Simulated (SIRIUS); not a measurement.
Consider Cr.

Input file:

```
{
  "control": {
    "processing_unit": "cpu",
    "std_evp_solver_name": "lapack",
    "gen_evp_solver_name": "lapack",
    "verbosity": 2,
    "print_forces": true,
    "ortho_rf": true,
    "use_second_variation": true,
    "rmt_max": 3.0,
    "num_bands_to_print": 15,
    "save_wf": true
  },
  "parameters": {
    "electronic_structure_method": "full_potential_lapwlo",
    "xc_functionals": ["XC_GGA_X_PBE", "XC_GGA_C_PBE"],
    "core_relativity": "dirac",
    "valence_relativity": "iora",
    "num_fv_states": 15,
    "smearing": "fermi_dirac",
    "smearing_width": 0.0018374661,
    "pw_cutoff": 21,
    "gk_cutoff": 4.04,
    "lmax_apw": 10,
    "lmax_rho": 8,
    "lmax_pot": 8,
    "num_mag_dims": 0,
    "auto_rmt": 0,
    "ngridk": [13, 13, 13],
    "shiftk": [0, 0, 0],
    "num_dft_iter": 80,
    "energy_tol": 1e-07,
    "density_tol": 1e-05,
    "use_symmetry": true
  },
  "settings": {"tol_ne": 1e-10},
  "iterative_solver": {"type": "exact"},
  "mixer": {"type": "anderson", "beta": 0.5, "max_history": 8},
  "unit_cell": {
    "lattice_vectors": [
      [-2.8238870254, 2.9200061873, 2.6327954252],
      [2.9662504878, -2.7419096101, 2.5970623105],
      [2.6576032585, 2.5756258431, -2.454698848]
    ],
    "atom_types": ["Cr"],
    "atom_files": {"Cr": "Cr.json"},
    "atoms": {"Cr": [[0.0, 0.0, 0.0]]}
  }
}
```

Run with:

```sh
OMP_NUM_THREADS=1 sirius.scf --input=sirius_start.json --output=start.json
OMP_NUM_THREADS=1 sirius.scf --input=sirius.json --output=output.json --task=1
```

Below, planes, directions and counts refer to the conventional cell (a = 2.35 Å, b = 2.54 Å, c = 2.54 Å, α = 110.17°, β = 111.20°, γ = 105.10°).

Space group P-1.

These are results of Kohn-Sham DFT of a periodic cell, PBE, all-electron FP-LAPW in SIRIUS, not measurements.

Question: What will maps of the electron density show?

Answer: Cr–Cr (2.35 Å): the density is about 0.46 e/Å³ at the midpoint.
Cr–Cr (2.54 Å): ρ is about 0.34 e/Å³ halfway.

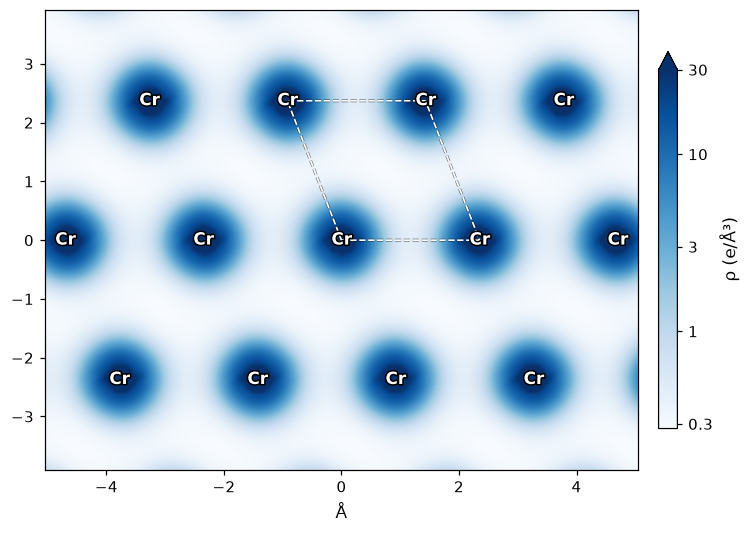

Computed electron density on the (010) plane of the conventional cell. 

The calculation treats all electrons.

Cost: the PBE single point behind this took 2.1 min of wall time on one thread of Arm Neoverse V1. The host was shared with other jobs, which can slow a run.
